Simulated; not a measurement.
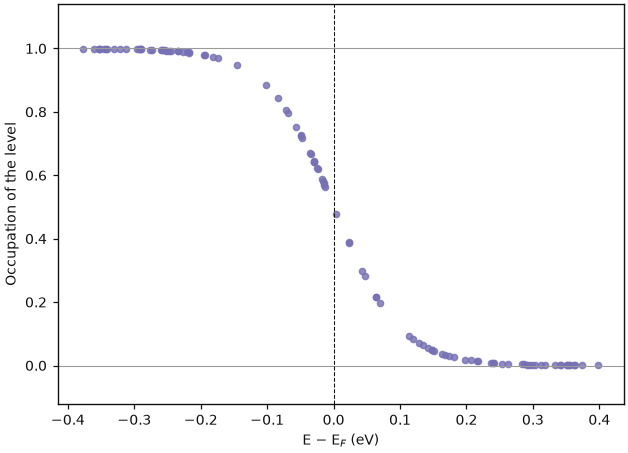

Occupations of the one-electron levels of the k mesh against their energy, from a run on Zr₃Mn, space group Pm-3m, 8 atoms in the cell, with the program.

Name the smearing function and its width.

Answer. Fermi-Dirac smearing with a width of 0.05 eV. The occupations stay between 0 and 1 and have long exponential tails; the slope at the Fermi level is 1/(4 × width).

The run behind this (8 atoms in its input) took 32 s (wall time) on one thread of Arm Neoverse V1. The host was shared with other jobs. The program was a development build.
